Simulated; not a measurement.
# TiH+ (quintet): PBE, BLYP, r2SCAN, B97M-V, PBE0, B3LYP, wB97M-V, B2PLYP over vertical gaps between states, def2-QZVPP

Aim: run TiH+ (quintet) with these functionals over vertical gaps between states, and hold them against the top wave-function level at the same points.

Method: def2-QZVPP, all electrons in the functionals, frozen cores in the correlation of double hybrids and RPA; program: unnamed code, Gaussian basis.

To be run: PBE, BLYP, r2SCAN, B97M-V, PBE0, B3LYP, wB97M-V, B2PLYP, at charge 1, quintet; charge 1, triplet.

**1. What is computed**

The geometry is a PBE0/def2-TZVP stationary point (not a proven minimum).

2 atoms, charge 1, spin multiplicity 5.

Atoms are counted from 1 here; the program's logs count them from 0.

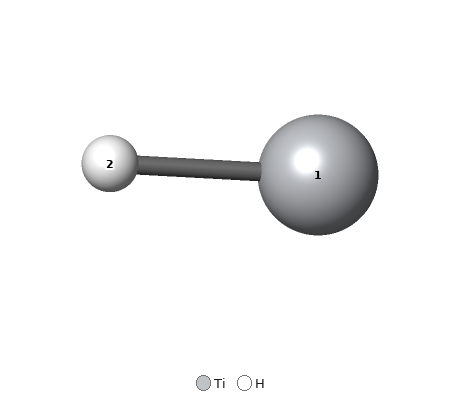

The structure; titanium light grey, hydrogen white; atoms are numbered from 1 in the order of the file.

No dispersion term is added; B97M-V, wB97M-V hold VV10 nonlocal correlation. B3LYP takes the VWN-RPA correlation.

The geometry shown and the zero of energy belong to the point charge 1, quintet. The yardstick, UCCSD(T), and other wave-function levels (R restricted, U unrestricted, valence and pair active spaces) come from earlier runs.

**2. PBE, charge 1, quintet**

in.yaml

```yaml
crystal:
  periodic: [false, false, false]
  atoms:
    - {symbol: Ti, position_ang: [0.000000, 0.000000, 0.000000]}
    - {symbol: H, position_ang: [0.000000, 0.000000, 2.235600]}
basis:
  gaussian: {orbitals: "def2-QZVPP.json"}
total_charge: 1
magnetization: {spin_polarized: true, initial_magnetization: 4}
hamiltonian: {xc: {name: PBE}}
output: {orbitals: {seedname: orbitals}}
```

Started as:

```console
dft run in.yaml --threads 2 --pin off --events-out ev --progress --plain --max-ram 24576MiB --backend cuda --devices 0, --max-vram 18GiB
```

Standard output:

```text
Functional definition: PBE
  name "PBE"
  cite "Perdew, Burke & Ernzerhof, Phys. Rev. Lett. 77, 3865 (1996) doi:10.1103/PhysRevLett.77.3865"
  parent pbe
  parameter kappa = 0.804
  parameter beta = 0.06672455060314922
  exchange = pbe_x(kappa = kappa, mu = beta*pi^2/3)
  correlation = pbe_c(beta = beta)
534 factors; their error is unknown
mean field evaluation 1: about -23093.1386 eV, gradient 6.9e1 eV
mean field evaluation 2: about -23046.6748 eV, gradient 1.2e2 eV
mean field evaluation 4: about -23111.5133 eV, gradient 1.8e1 eV
mean field evaluation 8: about -23113.4909 eV, gradient 4.0e-1 eV
mean field evaluation 16: about -23113.4239 eV, gradient 3.7e0 eV
mean field evaluation 32: about -23113.5360 eV, gradient 1.8e-3 eV
mean field evaluation 64: about -23112.4648 eV, gradient 1.2e1 eV
mean field evaluation 96: about -23113.4947 eV, gradient 2.1e-6 eV
mean field evaluation 128: about -23113.4895 eV, gradient 3.7e-1 eV
mean field evaluation 160: about -23113.5142 eV, gradient 1.2e-1 eV
mean field evaluation 192: about -23110.9464 eV, gradient 1.5e1 eV
mean field evaluation 224: about -23113.5296 eV, gradient 7.6e-2 eV
mean field evaluation 256: about -23113.3957 eV, gradient 3.6e-1 eV
mean field -23113.53591195 eV, -849.4067778467 hartree, gradient 3.8e-6 eV, S^2 6.000361; 20 other end points of the search recorded, 0 dependent functions left out
reference -23113.53596224 eV, -849.4067796951 hartree; 13, 9 occupied and 110, 114 virtual orbitals, 534 factors
Total energy: -23113.53596224 eV, -849.4067796951 hartree
```

Run time: 13 s. Hardware: 1 × H100 (card shared with other runs) with 2 threads of AMD EPYC 7R13, shared host; peak host memory 0.79 GiB.

From the report: ⟨S²⟩ of the determinant 6.000 (pure quintet: 6.00).

**3. PBE, charge 1, triplet**

in.yaml, as its differences from that of step 2:

```diff
@@ -8,3 +8,3 @@
 total_charge: 1
-magnetization: {spin_polarized: true, initial_magnetization: 4}
+magnetization: {spin_polarized: true, initial_magnetization: 2}
 hamiltonian: {xc: {name: PBE}}
```

Same command.

Standard output, shortened:

```text
Functional definition: PBE
  name "PBE"
  cite "Perdew, Burke & Ernzerhof, Phys. Rev. Lett. 77, 3865 (1996) doi:10.1103/PhysRevLett.77.3865"
  parent pbe
[...]
534 factors; their error is unknown
[...]
mean field -23114.76733119 eV, -849.4520316691 hartree, gradient 2.3e-6 eV, S^2 2.092075; 12 other end points of the search recorded, 0 dependent functions left out
reference -23114.76737269 eV, -849.4520331945 hartree; 12, 10 occupied and 111, 113 virtual orbitals, 534 factors
Total energy: -23114.76737269 eV, -849.4520331945 hartree
```

Run time: 14 s. Hardware: 1 × H100 (card shared with other runs) with 2 threads of AMD EPYC 7R13, shared host; peak host memory 0.78 GiB.

From the report: ⟨S²⟩ of the determinant 2.092 (pure triplet: 2.00).

From charge 1, quintet: -118.8 kJ/mol.

**4. BLYP, charge 1, quintet**

in.yaml, as its differences from that of step 3:

```diff
@@ -8,4 +8,3 @@
 total_charge: 1
-magnetization: {spin_polarized: true, initial_magnetization: 2}
-hamiltonian: {xc: {name: PBE}}
-output: {orbitals: {seedname: orbitals}}
+magnetization: {spin_polarized: true, initial_magnetization: 4}
+hamiltonian: {xc: {name: BLYP}}
```

The command is unchanged.

Standard output, shortened:

```text
Functional definition: BLYP
  name "BLYP"
  cite "Becke, Phys. Rev. A 38, 3098 (1988) doi:10.1103/PhysRevA.38.3098"
  cite "Lee, Yang & Parr, Phys. Rev. B 37, 785 (1988) doi:10.1103/PhysRevB.37.785"
[...]
534 factors; their error is unknown
[...]
mean field -23120.40720011 eV, -849.6592930293 hartree, gradient 6.7e-6 eV, S^2 6.000431; 14 other end points of the search recorded, 0 dependent functions left out
reference -23120.40748954 eV, -849.6593036656 hartree; 13, 9 occupied and 110, 114 virtual orbitals, 534 factors
Total energy: -23120.40748954 eV, -849.6593036656 hartree
```

Run time: 16 s. Hardware: 1 × H100 (card shared with other runs) with 2 threads of AMD EPYC 7R13, shared host; peak host memory 0.78 GiB.

From the report: ⟨S²⟩ of the determinant 6.000 (pure quintet: 6.00).

**5. BLYP, charge 1, triplet**

in.yaml, as its differences from that of step 4:

```diff
@@ -8,3 +8,3 @@
 total_charge: 1
-magnetization: {spin_polarized: true, initial_magnetization: 4}
+magnetization: {spin_polarized: true, initial_magnetization: 2}
 hamiltonian: {xc: {name: BLYP}}
```

Same command.

Standard output, shortened:

```text
Functional definition: BLYP
  name "BLYP"
  cite "Becke, Phys. Rev. A 38, 3098 (1988) doi:10.1103/PhysRevA.38.3098"
  cite "Lee, Yang & Parr, Phys. Rev. B 37, 785 (1988) doi:10.1103/PhysRevB.37.785"
[...]
534 factors; their error is unknown
[...]
mean field -23121.85225247 eV, -849.7123977238 hartree, gradient 5.0e-6 eV, S^2 2.077243; 8 other end points of the search recorded, 0 dependent functions left out
reference -23121.85252294 eV, -849.7124076634 hartree; 12, 10 occupied and 111, 113 virtual orbitals, 534 factors
Total energy: -23121.85252294 eV, -849.7124076634 hartree
```

Run time: 22 s. Hardware: 1 × H100 (card shared with other runs) with 2 threads of AMD EPYC 7R13, shared host; peak host memory 0.77 GiB.

From the report: ⟨S²⟩ of the determinant 2.077 (pure triplet: 2.00).

From charge 1, quintet: -139.4 kJ/mol.

**6. r2SCAN, charge 1, quintet**

in.yaml, as its differences from that of step 5:

```diff
@@ -8,3 +8,3 @@
 total_charge: 1
-magnetization: {spin_polarized: true, initial_magnetization: 2}
-hamiltonian: {xc: {name: BLYP}}
+magnetization: {spin_polarized: true, initial_magnetization: 4}
+hamiltonian: {xc: {name: r2SCAN}}
```

The command is unchanged.

Standard output, shortened:

```text
Functional definition: r2SCAN
  name "r2SCAN"
  cite "Furness, Kaplan, Ning, Perdew & Sun, J. Phys. Chem. Lett. 11, 8208 (2020) doi:10.1021/acs.jpclett.0c02405"
  cite "Furness, Kaplan, Ning, Perdew & Sun, J. Phys. Chem. Lett. 11, 9248 (2020) doi:10.1021/acs.jpclett.0c03077"
  parent r2scan
[...]
534 factors; their error is unknown
[...]
mean field -23119.11284542 eV, -849.6117263718 hartree, gradient 1.9e-6 eV, S^2 6.001139; 20 other end points of the search recorded, 0 dependent functions left out
reference -23119.11286365 eV, -849.6117270415 hartree; 13, 9 occupied and 110, 114 virtual orbitals, 534 factors
Total energy: -23119.11286365 eV, -849.6117270415 hartree
```

It took 17 s on 1 × H100 (card shared with other runs) with 2 threads of AMD EPYC 7R13, shared host; peak host memory 0.8 GiB.

From the report: ⟨S²⟩ of the determinant 6.001 (pure quintet: 6.00).

**7. r2SCAN, charge 1, triplet**

in.yaml, as its differences from that of step 6:

```diff
@@ -8,3 +8,3 @@
 total_charge: 1
-magnetization: {spin_polarized: true, initial_magnetization: 4}
+magnetization: {spin_polarized: true, initial_magnetization: 2}
 hamiltonian: {xc: {name: r2SCAN}}
```

Launched as before.

Standard output, shortened:

```text
Functional definition: r2SCAN
  name "r2SCAN"
  cite "Furness, Kaplan, Ning, Perdew & Sun, J. Phys. Chem. Lett. 11, 8208 (2020) doi:10.1021/acs.jpclett.0c02405"
  cite "Furness, Kaplan, Ning, Perdew & Sun, J. Phys. Chem. Lett. 11, 9248 (2020) doi:10.1021/acs.jpclett.0c03077"
  parent r2scan
[...]
534 factors; their error is unknown
[...]
mean field -23120.22109032 eV, -849.6524536206 hartree, gradient 2.8e-6 eV, S^2 2.207241; 6 other end points of the search recorded, 0 dependent functions left out
reference -23120.22110720 eV, -849.6524542408 hartree; 12, 10 occupied and 111, 113 virtual orbitals, 534 factors
Total energy: -23120.22110720 eV, -849.6524542408 hartree
```

It took 19 s on 1 × H100 (card shared with other runs) with 2 threads of AMD EPYC 7R13, shared host; peak host memory 0.8 GiB.

From the report: ⟨S²⟩ of the determinant 2.207 (pure triplet: 2.00).

From charge 1, quintet: -106.9 kJ/mol.

**8. B97M-V, charge 1, quintet**

in.yaml, as its differences from that of step 7:

```diff
@@ -8,3 +8,3 @@
 total_charge: 1
-magnetization: {spin_polarized: true, initial_magnetization: 2}
-hamiltonian: {xc: {name: r2SCAN}}
+magnetization: {spin_polarized: true, initial_magnetization: 4}
+hamiltonian: {xc: {name: B97M-V}}
```

Launched as before.

Standard output, shortened:

```text
Functional definition: B97M-V
  name "B97M-V"
  cite "Mardirossian & Head-Gordon, J. Chem. Phys. 142, 074111 (2015) doi:10.1063/1.4907719"
  cite "Becke, J. Chem. Phys. 107, 8554 (1997) doi:10.1063/1.475007"
  cite "Vydrov & Van Voorhis, J. Chem. Phys. 133, 244103 (2010) doi:10.1063/1.3521275"
  # Of w^i u^j: cxij and so on, Table III.
[...]
  gx(w, u) = cx00 + cx01*u + cx02*u^2 + (cx10 + cx11*u)*w
  gss(w, u) = css00 + css02*u^2 + css10*w + (css32*w^3 + css42*w^4)*u^2
  gos(w, u) = cos00 + cos01*u + cos03*u^3 + cos10*w + cos32*w^3*u^2
[...]
      + integral(e_c_pw_mod_opposite_spin*gos(b97_w_opposite, b97_u_opposite)) + vv10(b, c)
534 factors; their error is unknown
[...]
mean field -23114.09265108 eV, -849.4272376323 hartree, gradient 7.7e-6 eV, S^2 6.000805; 24 other end points of the search recorded, 0 dependent functions left out
reference -23114.09271610 eV, -849.4272400218 hartree; 13, 9 occupied and 110, 114 virtual orbitals, 534 factors
Total energy: -23114.09271610 eV, -849.4272400218 hartree
```

Run time: 87 s. Hardware: 1 × H100 (card shared with other runs) with 2 threads of AMD EPYC 7R13, shared host; peak host memory 0.88 GiB.

From the report: ⟨S²⟩ of the determinant 6.001 (pure quintet: 6.00).

**9. B97M-V, charge 1, triplet**

in.yaml, as its differences from that of step 8:

```diff
@@ -8,3 +8,3 @@
 total_charge: 1
-magnetization: {spin_polarized: true, initial_magnetization: 4}
+magnetization: {spin_polarized: true, initial_magnetization: 2}
 hamiltonian: {xc: {name: B97M-V}}
```

Launched as before.

Standard output, shortened:

```text
Functional definition: B97M-V
  name "B97M-V"
  cite "Mardirossian & Head-Gordon, J. Chem. Phys. 142, 074111 (2015) doi:10.1063/1.4907719"
  cite "Becke, J. Chem. Phys. 107, 8554 (1997) doi:10.1063/1.475007"
  cite "Vydrov & Van Voorhis, J. Chem. Phys. 133, 244103 (2010) doi:10.1063/1.3521275"
  # Of w^i u^j: cxij and so on, Table III.
[...]
  gx(w, u) = cx00 + cx01*u + cx02*u^2 + (cx10 + cx11*u)*w
  gss(w, u) = css00 + css02*u^2 + css10*w + (css32*w^3 + css42*w^4)*u^2
  gos(w, u) = cos00 + cos01*u + cos03*u^3 + cos10*w + cos32*w^3*u^2
[...]
      + integral(e_c_pw_mod_opposite_spin*gos(b97_w_opposite, b97_u_opposite)) + vv10(b, c)
534 factors; their error is unknown
[...]
mean field -23115.44909191 eV, -849.4770859136 hartree, gradient 4.9e-6 eV, S^2 2.091057; 2 other end points of the search recorded, 0 dependent functions left out
reference -23115.44914898 eV, -849.4770880108 hartree; 12, 10 occupied and 111, 113 virtual orbitals, 534 factors
Total energy: -23115.44914898 eV, -849.4770880108 hartree
```

It took 20 s on 1 × H100 (card shared with other runs) with 2 threads of AMD EPYC 7R13, shared host; peak host memory 0.87 GiB.

From the report: ⟨S²⟩ of the determinant 2.091 (pure triplet: 2.00).

From charge 1, quintet: -130.9 kJ/mol.

**10. PBE0, charge 1, quintet**

in.yaml, as its differences from that of step 9:

```diff
@@ -8,3 +8,4 @@
 total_charge: 1
-magnetization: {spin_polarized: true, initial_magnetization: 2}
-hamiltonian: {xc: {name: B97M-V}}
+magnetization: {spin_polarized: true, initial_magnetization: 4}
+hamiltonian: {xc: {name: PBE0}}
+output: {orbitals: {seedname: orbitals}}
```

Same command.

Standard output, shortened:

```text
Functional definition: PBE0
  name "PBE0"
  cite "Adamo & Barone, J. Chem. Phys. 110, 6158 (1999) doi:10.1063/1.478522"
  cite "Perdew, Burke & Ernzerhof, Phys. Rev. Lett. 77, 3865 (1996) doi:10.1103/PhysRevLett.77.3865"
  parent pbe
[...]
613 factors; their error is unknown
[...]
mean field -23114.55585812 eV, -849.4442601771 hartree, gradient 5.5e-6 eV, S^2 6.000683; 7 other end points of the search recorded, 0 dependent functions left out
reference -23114.55589547 eV, -849.4442615499 hartree; 13, 9 occupied and 110, 114 virtual orbitals, 613 factors
Total energy: -23114.55589547 eV, -849.4442615499 hartree
```

Run time: 22 s. Hardware: 1 × H100 (card shared with other runs) with 2 threads of AMD EPYC 7R13, shared host; peak host memory 0.79 GiB.

From the report: ⟨S²⟩ of the determinant 6.001 (pure quintet: 6.00).

(Continued in part 2 of 2.)
